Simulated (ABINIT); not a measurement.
**BN (R3m): G0W0 in ABINIT against the bands in the self-energy**

Wanted: the cheapest bands in the self-energy that holds the gap of BN (R3m).

Method: LDA and many-body steps on it, plane waves, in ABINIT 10.8.3.

## Step 1: Set-up

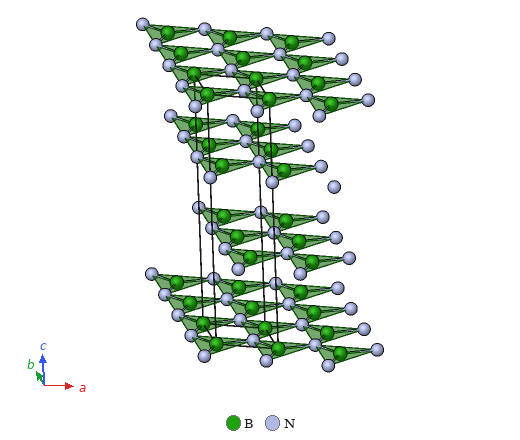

Start, viewed slightly off an axis; boron green, nitrogen light blue. 2×3×1 cells are drawn. This picture shows the conventional cell, with its axes. Bonds to atoms that aren't drawn are left out. Some periodic images of atoms are drawn too.

The cell and positions are those that the Materials Project relaxed with its own functionals (PBE, PBE+U or r2SCAN), kept fixed. This is not the form that BN usually takes at ambient conditions.

## Step 2: Screening, 6×6×6 mesh, 33 bands, screening to 176.9 eV

This step: ABINIT 10.8.3; RPA screening on LDA, plane waves, norm-conserving pseudopotentials.

The RPA dielectric matrix is built and inverted for each q.

run.abi reads:

```
acell 3*1.0 Angstrom
rprim 
  1.251121783212 0.722335498301 3.372934403305
  -1.251121783212 0.722335498301 3.372934403305
  -0.000000000000 -1.444670996678 3.372934403289
ntypat 2
znucl 5 7
natom 2
typat 1 2
xred 
  0.999671200000 0.999671200000 0.999671200000
  0.332761800000 0.332761800000 0.332761800000
pp_dirpath "pseudos"
pseudos "B.upf, N.upf"
ecut 36
ngkpt 6 6 6
nshiftk 1
shiftk 0 0 0
kptopt 1
chksymbreak 0
istwfk *1
occopt 1
irdwfk 1
optdriver 3
nband 33
ecuteps 6.5
inclvkb 2
awtr 1
symchi 1
indata_prefix "in"
outdata_prefix "out"
tmpdata_prefix "tmp"
```

Command:

```
OMP_NUM_THREADS=1 mpirun -n 4 abinit run.abi > log
```

What it wrote:

```text
.Version 10.8.3 of ABINIT. v10.8.2 released Aug 2026.

 Symmetries : space group R3 m (#160); Bravais hR (rhombohedral)
[... echo of the input left out ...]
== DATASET  1 ==================================================================
-   mpi_nproc: 4, omp_nthreads: 1 (-1 if OMP is not activated)

--- !DatasetInfo
iteration_state: {dtset: 1, }
dimensions: {natom: 2, nkpt: 32, mband: 33, nsppol: 1, nspinor: 1, nspden: 1, mpw: 1289, }
cutoff_energies: {ecut:  36.0, pawecutdg:  -1.0, }
electrons: {nelect:   8.00000000E+00, charge:   0.00000000E+00, occopt:   1.00000000E+00, tsmear:   1.00000000E-02, }

 SCREENING: Calculation of the susceptibility and dielectric matrices

 Based on a program developped by R.W. Godby, V. Olevano, G. Onida, and L. Reining.
 Incorporated in ABINIT by V. Olevano, G.-M. Rignanese, and M. Torrent.
.Using double precision arithmetic ; gwpc =  8

[... cell and pseudopotentials left out ...]
--------------------------------------------------------------------------------

 ==== K-mesh for the wavefunctions ====
 Number of points in the irreducible wedge :    32
[... list of points left out ...]
 Together with  6 symmetry operations and time-reversal symmetry
 yields   216 points in the full Brillouin Zone.

 ==== Q-mesh for the screening function ====
 Number of points in the irreducible wedge :    32
[... list of points left out ...]
 Together with  6 symmetry operations and time-reversal symmetry
 yields   216 points in the full Brillouin Zone.

 setmesh: FFT mesh size selected  =    27x   27x   27
          total number of points  =        19683

 vcoul_init : cutoff-mode = AUXILIARY_FUNCTION
 q-points for optical limit:   1
     1)      0.000010    0.000020    0.000030

- screening: taking advantage of time-reversal symmetry
- Maximum band index for partially occupied states nbvw = 4
- Remaining bands to be divided among processors   nbcw = 29
- Number of bands treated by each node ~7

 Number of electrons calculated from density =    8.0000; Expected =    8.0000
 average of density, n =  0.064818
 r_s =    1.5443
 omega_plasma =   24.5586 [eV]

 calculating chi0 at frequencies [eV] :
  1    0.000000E+00    0.000000E+00
  2    0.000000E+00    2.455859E+01

--------------------------------------------------------------------------------
  q-point number  1        q = ( 0.000000, 0.000000, 0.000000) [r.l.u.]
--------------------------------------------------------------------------------
[... chi0 elements left out ...]
 For q-point:  0.000010 0.000020 0.000030
  dielectric constant =   3.8563
  dielectric constant without local fields =   4.2253

  Average fulfillment of the sum rule on Im[epsilon] for q-point    1 :     63.22  [%]
[... wings left out ...]
  q-point number  2        q = ( 0.166667, 0.000000, 0.000000) [r.l.u.]
--------------------------------------------------------------------------------
[... chi0 elements left out ...]
  Average fulfillment of the sum rule on Im[epsilon] for q-point    2 :     86.41  [%]

 [... 30 further q-points ...]
```

The job ended after 33 s (4 MPI ranks of Arm Neoverse V2, shared host; peak memory 0.76 GiB).

Numbers from this step:

* ε∞ with local fields, on this mesh, along the program's q direction: 3.856
* the same without local fields: 4.225
* plasma frequency: 24.56 eV
* plane waves in the screening matrix: 97

Local fields lower ε∞ by 9 %.

## Step 3: 12 bands

The self-energy is evaluated for the states that the input lists, and the levels follow from it, in one-shot runs by the linearised quasiparticle equation.

This step: G0W0 on LDA, plane waves, norm-conserving pseudopotentials.

run.abi: that of step 2 with these lines changed.

```diff
@@ -23,8 +23,19 @@
 irdwfk 1
-optdriver 3
-nband 33
+optdriver 4
+nband 12
+gwcalctyp 0
+ecutsigx 36
+symsigma 1
+nkptgw 3
+kptgw 
+  -0.3333333333 0.3333333333 0.0000000000
+  0.5000000000 0.5000000000 0.0000000000
+  0.0000000000 0.0000000000 0.0000000000
+bdgw 
+  3 6
+  3 6
+  3 7
 ecuteps 6.5
-inclvkb 2
-awtr 1
-symchi 1
+irdscr 1
+ppmodel 1
 indata_prefix "in"
```

What it wrote:

```text
.Version 10.8.3 of ABINIT. v10.8.2 released Aug 2026.

 Symmetries : space group R3 m (#160); Bravais hR (rhombohedral)
[... echo of the input left out ...]
== DATASET  1 ==================================================================
-   mpi_nproc: 4, omp_nthreads: 1 (-1 if OMP is not activated)

--- !DatasetInfo
iteration_state: {dtset: 1, }
dimensions: {natom: 2, nkpt: 32, mband: 12, nsppol: 1, nspinor: 1, nspden: 1, mpw: 1289, }
cutoff_energies: {ecut:  36.0, pawecutdg:  -1.0, }
electrons: {nelect:   8.00000000E+00, charge:   0.00000000E+00, occopt:   1.00000000E+00, tsmear:   1.00000000E-02, }

 SIGMA: Calculation of the GW corrections

 Based on a program developped by R.W. Godby, V. Olevano, G. Onida, and L. Reining.
 Incorporated in ABINIT by V. Olevano, G.-M. Rignanese, and M. Torrent.
.Using double precision arithmetic ; gwpc =  8

[... cell and pseudopotentials left out ...]
--------------------------------------------------------------------------------

 ==== K-mesh for the wavefunctions ====
 Number of points in the irreducible wedge :    32
[... list of points left out ...]
 Together with  6 symmetry operations and time-reversal symmetry
 yields   216 points in the full Brillouin Zone.

 ==== Q-mesh for screening function ====
 Number of points in the irreducible wedge :    32
[... list of points left out ...]
 Together with  6 symmetry operations and time-reversal symmetry
 yields   216 points in the full Brillouin Zone.

 vcoul_init : cutoff-mode = AUXILIARY_FUNCTION
 q-points for optical limit:   1
     1)      0.000010    0.000020    0.000030
 setmesh: FFT mesh size selected  =    40x   40x   40
          total number of points  =        64000

 Number of electrons calculated from density =    8.0000; Expected =    8.0000
 average of density, n =  0.064818
 r_s =    1.5443
 omega_plasma =   24.5586 [eV]

 === KS Band Gaps ===
  >>>> For spin  1
   Minimum direct gap =   4.5877 [eV], located at k-point      :  -0.3333  0.3333  0.0000
   Fundamental gap    =   4.1319 [eV], Top of valence bands at :  -0.3333  0.3333  0.0000
                                       Bottom of conduction at :   0.5000  0.5000  0.0000
 SIGMA fundamental parameters:
 PLASMON POLE MODEL  1
 number of plane-waves for SigmaX                 1259
 number of plane-waves for SigmaC and W             97
 number of plane-waves for wavefunctions          1259
 number of bands                                    12
 number of independent spin polarizations            1
 number of spinorial components                      1
 number of k-points in IBZ                          32
 number of q-points in IBZ                          32
 number of symmetry operations                       6
 number of k-points in BZ                          216
 number of q-points in BZ                          216
 number of frequencies for dSigma/dE                 9
 frequency step for dSigma/dE [eV]                0.25
 number of omega for Sigma on real axis              0
 max omega for Sigma on real axis  [eV]           0.00
 zcut for avoiding poles [eV]                     0.10

 EPSILON^-1 parameters (SCR file):
 dimension of the eps^-1 matrix on file             97
 dimension of the eps^-1 matrix used                97
 number of plane-waves for wavefunctions          1259
 number of bands                                    33
 number of q-points in IBZ                          32
 number of frequencies                               2
 number of real frequencies                          1
 number of imag frequencies                          1

 matrix elements of self-energy operator (all in [eV])

 Perturbative Calculation

--- !SelfEnergy_ee
iteration_state: {dtset: 1, }
kpoint     : [  -0.333,    0.333,    0.000, ]
spin       : 1
KS_gap     :    4.588
QP_gap     :    6.260
Delta_QP_KS:    1.672
data: !SigmaeeData |
     Band     E0 <VxcDFT>   SigX SigC(E0)      Z dSigC/dE  Sig(E)    E-E0       E
        3  -4.648 -15.963 -22.788   5.241   0.784  -0.275 -17.205  -1.242  -5.890
        4   2.395 -16.410 -19.886   3.405   0.808  -0.237 -16.468  -0.058   2.337
        5   6.983 -11.164  -5.695  -3.531   0.833  -0.201  -9.550   1.614   8.597
        6  14.468  -9.591  -3.736  -3.778   0.844  -0.185  -7.839   1.752  16.220

--- !SelfEnergy_ee
iteration_state: {dtset: 1, }
kpoint     : [   0.500,    0.500,    0.000, ]
spin       : 1
KS_gap     :    5.326
QP_gap     :    7.164
Delta_QP_KS:    1.838
data: !SigmaeeData |
     Band     E0 <VxcDFT>   SigX SigC(E0)      Z dSigC/dE  Sig(E)    E-E0       E
        3  -1.762 -17.243 -22.808   4.806   0.800  -0.250 -17.850  -0.607  -2.369
        4   1.201 -15.176 -19.036   3.467   0.808  -0.238 -15.494  -0.318   0.883
[...]
--- !SelfEnergy_ee
iteration_state: {dtset: 1, }
kpoint     : [   0.000,    0.000,    0.000, ]
spin       : 1
KS_gap     :    6.183
QP_gap     :    7.574
Delta_QP_KS:    1.391
data: !SigmaeeData |
     Band     E0 <VxcDFT>   SigX SigC(E0)      Z dSigC/dE  Sig(E)    E-E0       E
[...]
5   7.279  -8.999  -4.376  -3.358   0.854  -0.170  -7.918   1.082   8.360
        6  14.067 -14.384  -7.395  -3.560   0.839  -0.191 -11.506   2.878  16.945
        7  14.067 -14.384  -7.395  -3.560   0.839  -0.191 -11.506   2.878  16.945

== END DATASET(S) ==============================================================
================================================================================

 -outvars: echo values of variables after computation  --------
           etotal      0.0000000000E+00
            nband          12
             nkpt          32
          spgroup         160
 [... the other variables as echoed above ...]

 Calculation completed.
```

Wall time 4.2 s (4 MPI ranks); peak memory 0.47 GiB.

Numbers from this step:

```yaml
g0w0_gap_on_the_points_computed: 5.710 eV
starting_gap_on_the_mesh: 4.132 eV
k_of_the_valence_top: -0.3333, 0.3333, 0
k_of_the_conduction_bottom: 0.5, 0.5, 0
z_at_the_valence_top: 0.808
z_at_the_conduction_bottom: 0.84
least_direct_g0w0_gap_on_the_computed_points: 6.26 eV
```

The gap on the mesh goes from 4.13 eV to 5.71 eV, a correction of +1.58 eV.

## Step 4: 21 bands

run.abi: that of step 3 with these lines changed.

```diff
@@ -24,3 +24,3 @@
 optdriver 4
-nband 12
+nband 21
 gwcalctyp 0
```

What it wrote:

```text
.Version 10.8.3 of ABINIT. v10.8.2 released Aug 2026.

 Symmetries : space group R3 m (#160); Bravais hR (rhombohedral)
[... echo of the input left out ...]
== DATASET  1 ==================================================================
-   mpi_nproc: 4, omp_nthreads: 1 (-1 if OMP is not activated)

--- !DatasetInfo
iteration_state: {dtset: 1, }
dimensions: {natom: 2, nkpt: 32, mband: 21, nsppol: 1, nspinor: 1, nspden: 1, mpw: 1289, }
cutoff_energies: {ecut:  36.0, pawecutdg:  -1.0, }
electrons: {nelect:   8.00000000E+00, charge:   0.00000000E+00, occopt:   1.00000000E+00, tsmear:   1.00000000E-02, }

 SIGMA: Calculation of the GW corrections

 Based on a program developped by R.W. Godby, V. Olevano, G. Onida, and L. Reining.
 Incorporated in ABINIT by V. Olevano, G.-M. Rignanese, and M. Torrent.
.Using double precision arithmetic ; gwpc =  8

[... cell and pseudopotentials left out ...]
--------------------------------------------------------------------------------

 ==== K-mesh for the wavefunctions ====
 Number of points in the irreducible wedge :    32
[... list of points left out ...]
 Together with  6 symmetry operations and time-reversal symmetry
 yields   216 points in the full Brillouin Zone.

 ==== Q-mesh for screening function ====
 Number of points in the irreducible wedge :    32
[... list of points left out ...]
 Together with  6 symmetry operations and time-reversal symmetry
 yields   216 points in the full Brillouin Zone.

 vcoul_init : cutoff-mode = AUXILIARY_FUNCTION
 q-points for optical limit:   1
     1)      0.000010    0.000020    0.000030
 setmesh: FFT mesh size selected  =    40x   40x   40
          total number of points  =        64000

 Number of electrons calculated from density =    8.0000; Expected =    8.0000
[...]
number of plane-waves for wavefunctions          1259
 number of bands                                    33
 number of q-points in IBZ                          32
 number of frequencies                               2
 number of real frequencies                          1
 number of imag frequencies                          1

 matrix elements of self-energy operator (all in [eV])

 Perturbative Calculation

--- !SelfEnergy_ee
iteration_state: {dtset: 1, }
kpoint     : [  -0.333,    0.333,    0.000, ]
spin       : 1
KS_gap     :    4.588
QP_gap     :    6.252
Delta_QP_KS:    1.664
data: !SigmaeeData |
     Band     E0 <VxcDFT>   SigX SigC(E0)      Z dSigC/dE  Sig(E)    E-E0       E
        3  -4.648 -15.963 -22.788   4.902   0.782  -0.279 -17.466  -1.503  -6.151
        4   2.395 -16.410 -19.886   2.965   0.804  -0.243 -16.821  -0.411   1.984
        5   6.983 -11.164  -5.695  -3.956   0.828  -0.208  -9.911   1.253   8.236
[...]
--- !SelfEnergy_ee
iteration_state: {dtset: 1, }
kpoint     : [   0.500,    0.500,    0.000, ]
spin       : 1
KS_gap     :    5.326
QP_gap     :    7.146
Delta_QP_KS:    1.821
data: !SigmaeeData |
     Band     E0 <VxcDFT>   SigX SigC(E0)      Z dSigC/dE  Sig(E)    E-E0       E
[...]
--- !SelfEnergy_ee
iteration_state: {dtset: 1, }
kpoint     : [   0.000,    0.000,    0.000, ]
spin       : 1
KS_gap     :    6.183
QP_gap     :    7.743
Delta_QP_KS:    1.560
data: !SigmaeeData |
     Band     E0 <VxcDFT>   SigX SigC(E0)      Z dSigC/dE  Sig(E)    E-E0       E
[...]
6  14.067 -14.384  -7.395  -4.210   0.831  -0.203 -12.074   2.310  16.377
        7  14.067 -14.384  -7.395  -4.210   0.831  -0.203 -12.074   2.310  16.377

== END DATASET(S) ==============================================================
================================================================================

 -outvars: echo values of variables after computation  --------
           etotal      0.0000000000E+00
            nband          21
             nkpt          32
          spgroup         160
 [... the other variables as echoed above ...]

 Calculation completed.
```

It took 5.6 s on 4 MPI ranks; peak memory 0.48 GiB; 22 s of CPU time.

This step gave:

```yaml
g0w0_gap_on_the_points_computed: 5.732 eV
starting_gap_on_the_mesh: 4.132 eV
k_of_the_valence_top: -0.3333, 0.3333, 0
k_of_the_conduction_bottom: 0.5, 0.5, 0
z_at_the_valence_top: 0.804
z_at_the_conduction_bottom: 0.836
least_direct_g0w0_gap_on_the_computed_points: 6.252 eV
```

Against the run before, the gap moves by +0.022 eV.

## Step 5: 33 bands

run.abi: that of step 4 with these lines changed.

```diff
@@ -24,3 +24,3 @@
 optdriver 4
-nband 21
+nband 33
 gwcalctyp 0
```

What it wrote:

```text
.Version 10.8.3 of ABINIT. v10.8.2 released Aug 2026.

 Symmetries : space group R3 m (#160); Bravais hR (rhombohedral)
[... echo of the input left out ...]
== DATASET  1 ==================================================================
-   mpi_nproc: 4, omp_nthreads: 1 (-1 if OMP is not activated)

--- !DatasetInfo
iteration_state: {dtset: 1, }
dimensions: {natom: 2, nkpt: 32, mband: 33, nsppol: 1, nspinor: 1, nspden: 1, mpw: 1289, }
cutoff_energies: {ecut:  36.0, pawecutdg:  -1.0, }
[...]
Band     E0 <VxcDFT>   SigX SigC(E0)      Z dSigC/dE  Sig(E)    E-E0       E
[...]
6  14.067 -14.384  -7.395  -4.536   0.828  -0.207 -12.352   2.032  16.098
        7  14.067 -14.384  -7.395  -4.536   0.828  -0.207 -12.352   2.032  16.098

== END DATASET(S) ==============================================================
================================================================================

 -outvars: echo values of variables after computation  --------
           etotal      0.0000000000E+00
            nband          33
             nkpt          32
          spgroup         160
 [... the other variables as echoed above ...]

 Calculation completed.
```

The job ended after 7.1 s (4 MPI ranks; peak memory 0.72 GiB).

Numbers from this step:

```
G0W0 gap on the points computed              : 5.771 eV
starting gap on the mesh                     : 4.132 eV
k of the valence top                         : -0.3333, 0.3333, 0
k of the conduction bottom                   : 0.5, 0.5, 0
least direct G0W0 gap on the computed points : 6.276 eV
```

Against the run before, the gap moves by +0.039 eV.

## Step 6: Side by side

Times are wall times on 4 MPI ranks of Arm Neoverse V2, shared host, good to a factor of about two. A run's time includes the screening step that it read.

```
     run   mesh  bands  screening cutoff (eV)  DFT gap (eV)  gap on the mesh (eV)  direct (eV)  ε∞ used  time
12 bands  6×6×6     12                  176.9         4.132                 5.710        6.260     3.86  38 s
21 bands  6×6×6     21                  176.9         4.132                 5.732        6.252     3.86  39 s
33 bands  6×6×6     33                  176.9         4.132                 5.771        6.276     3.86  41 s
```

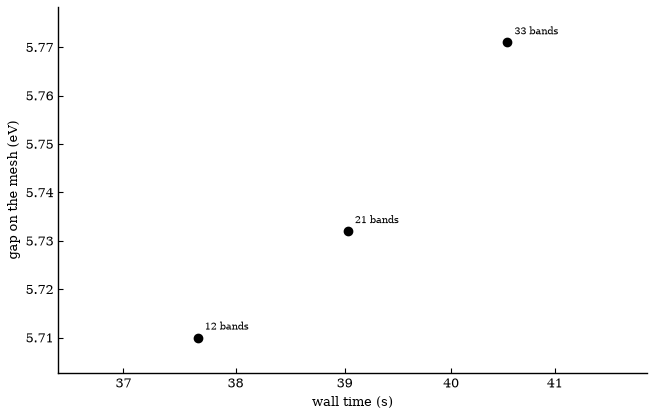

Result against wall time.

## Step 7: Summary of results

| Property | Result |
| --- | --- |
| 12 bands | 5.710 eV |
| 21 bands | 5.732 eV |
| 33 bands | 5.771 eV |
| known limits | not at the basis limit |

In words: The setting moved: bands in the self-energy. From 12 bands to 33 bands the gap moves by +0.06 eV. The last step still moves it by +0.039 eV. Bands and screening cutoff are coupled, so a series along one setting does not show full convergence. Bands and cutoff are finite, so the gap is not at the basis limit. The miss can reach some tenths of an eV and take either sign; the mesh is an error of its own. In the G0W0 runs levels were corrected at 3 k points alone, so a gap called «on the mesh» is the least over those, and an edge elsewhere would be missed. A denser mesh or path gives a starting gap of 4.08 eV: the GW mesh misses a band edge, so its gaps are not the fundamental one.

[Paths, hosts, dates, memory and timing lines, banners, echoed tables and standing remarks are left out of the program output.]

[Logs are printed without paths, hosts, clocks, repeated set-up lines and the standing remarks that a program may print on its own settings, such as how far it seeks lower states.]

[Runs of the session that timed out or met a known fault of the program may be left out.]

[Hosts, paths, dates, database ids (printed as entryN), source tags and the programs' standing remarks are cut or masked in the printed files.]

[G0W0 gaps are taken among the corrected bands and points alone; a level outside them can change the order at an edge.]

[Where the unnamed code stands beside ABINIT at settings called matched, ABINIT's density can come from a denser mesh and the files from another edition; pairs whose starting gaps differed by over 0.03 eV were left out, so agreement reads better than it is.]
